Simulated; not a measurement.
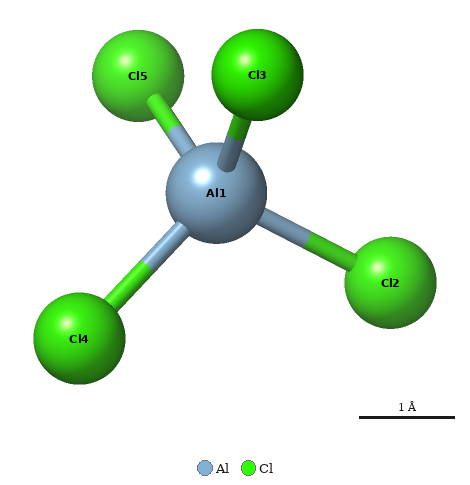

The input geometry (ball-and-stick view, seen at a tilt; atoms are numbered from 1 in the order of the input). Sticks mark near contacts. Bond lengths as drawn: Al–Cl 2.17 Å.

**Run report: AlCl$_{4}$, single-point calculation**

AlCl$_{4}$, multiplicity 2, computed with UKS PBE0-D4/def2-SVP.

The geometry comes from this level: r2SCAN-D4/def2-SVPD.

**What the program printed**
```
Functional definition: PBE0
  name "PBE0"
  cite "Adamo & Barone, J. Chem. Phys. 110, 6158 (1999) doi:10.1063/1.478522"
  cite "Perdew, Burke & Ernzerhof, Phys. Rev. Lett. 77, 3865 (1996) doi:10.1103/PhysRevLett.77.3865"
  parent pbe
  parameter a = 0.25
  parameter kappa = 0.804
  parameter beta = 0.06672455060314922
  exchange = (1 - a)*pbe_x(kappa = kappa, mu = beta*pi^2/3) + a*exact_x
  correlation = pbe_c(beta = beta)
790 factors; integrals over basis functions are off by at most 9.9e-4 eV
mean field evaluation 1: about -56654.2243 eV, gradient 1.0e1 eV
mean field evaluation 2: about -56653.4823 eV, gradient 1.5e1 eV
mean field evaluation 4: about -56654.8316 eV, gradient 1.3e0 eV
mean field evaluation 8: about -56654.9343 eV, gradient 6.8e-2 eV
mean field evaluation 16: about -56654.9343 eV, gradient 2.3e-2 eV
mean field evaluation 32: about -56654.9675 eV, gradient 4.5e-6 eV
mean field evaluation 64: about -56654.9617 eV, gradient 4.0e-1 eV
mean field evaluation 96: about -56654.9673 eV, gradient 5.2e-2 eV
mean field -56654.96754522 eV, -2082.0316551704 hartree, gradient 7.6e-6 eV, S^2 0.753184; 16 other end points of the search recorded, 0 dependent functions left out
reference -56654.96757002 eV, -2082.0316560818 hartree; 41, 40 occupied and 49, 50 virtual orbitals, 790 factors
Total energy: -56655.16175171 eV, -2082.0387921274 hartree
```

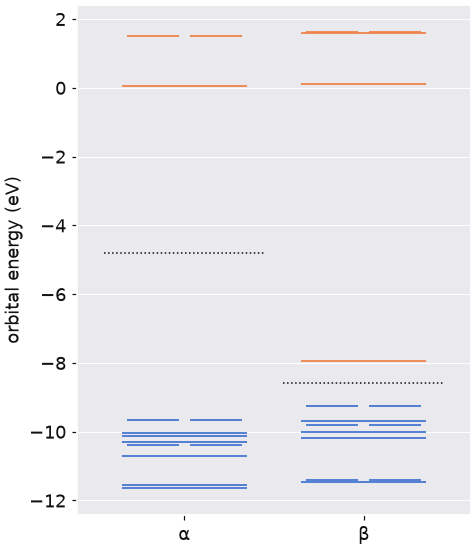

Orbital energies near the frontier for α and β spins; the dotted line parts filled from empty levels, and levels within 0.02 eV of each other stand side by side. α: highest filled −9.67 eV, lowest empty 0.05 eV, 9.72 eV apart; β: highest filled −9.24 eV, lowest empty −7.94 eV, 1.30 eV apart.

The run was set up as follows.

**Input file**
```yaml
crystal:
  periodic: [false, false, false]
  atoms:
    - {symbol: Al, position_ang: [-0.000013, 0.000016, 0.000041]}
    - {symbol: Cl, position_ang: [0.010794, -0.017942, 2.174524]}
    - {symbol: Cl, position_ang: [2.046563, 0.010695, -0.734930]}
    - {symbol: Cl, position_ang: [-1.032705, 1.779074, -0.705178]}
    - {symbol: Cl, position_ang: [-1.024648, -1.771843, -0.734457]}
basis:
  gaussian: {orbitals: def2-SVP}
magnetization: {spin_polarized: true, initial_magnetization: 1}
hamiltonian: {xc: pbe0, dispersion: d4}
output: {orbitals: {seedname: orbitals}}
```

Launched with:
```bash
dft run in.yaml --threads 4 --pin off --events-out ev --progress --plain --max-ram 3916MiB
```

**Key numbers**

- outcome: converged
- total energy: −56655.1618 eV
- mean-field energy: −56654.9676 eV
- dispersion energy: −0.1942 eV
- ⟨S²⟩: 0.753
- SCF solution under orbital rotations: stable
- HOMO (either spin): −9.24 eV
- LUMO (either spin): −7.94 eV
- hardware: 4 threads of Arm Neoverse N1, 23 GiB of memory available, shared host
- wall time: 21 s (CPU time 78 s)
- peak memory: 0.46 GiB
